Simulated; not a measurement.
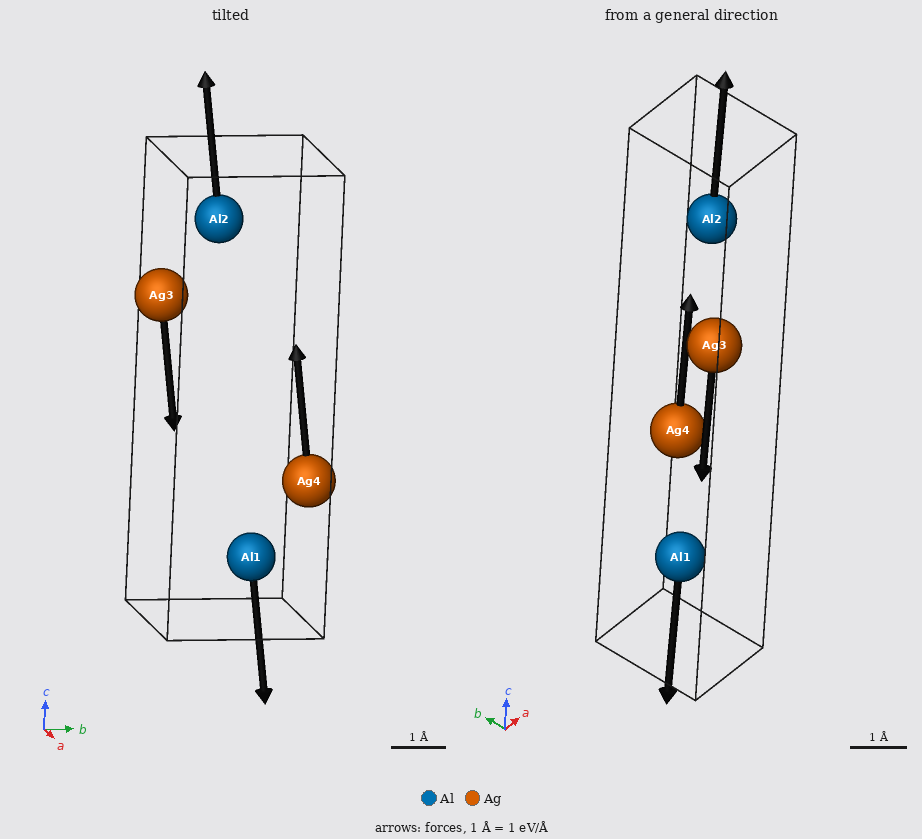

Crystal structure, spheres-only style, seen slightly off an axis and from a general direction. Thin lines show the cell (the run's own, in a reduced setting), with boundary atoms drawn in all their periodic places. The arrows are the computed forces on the atoms.

System: AlAg. Method used: DFT PBEsol, scalar-relativistic, plane waves, PAW. It ran with a cutoff energy of 420 eV, k-points about 0.13 Å⁻¹ apart, Gaussian smearing of 0.1 eV, no spin polarisation.

Is this an equilibrium geometry?

No. The atoms still feel forces of up to about 2.5 eV/Å, far above a usual threshold of 0.01 to 0.03 eV/Å.

Give the mean magnitude of the force by element.

Mean magnitudes: about Al 2.5 eV/Å, Ag 2.2 eV/Å.

The structure comes from a structure as deposited in the Crystallography Open Database. The cell was then strained or its atoms displaced on purpose. The program was used for an electronic-structure calculation on it.

The PBEsol single point behind this (4 atoms in its input) took 69 s (wall time) on one thread (processor not recorded). The program was a development build.
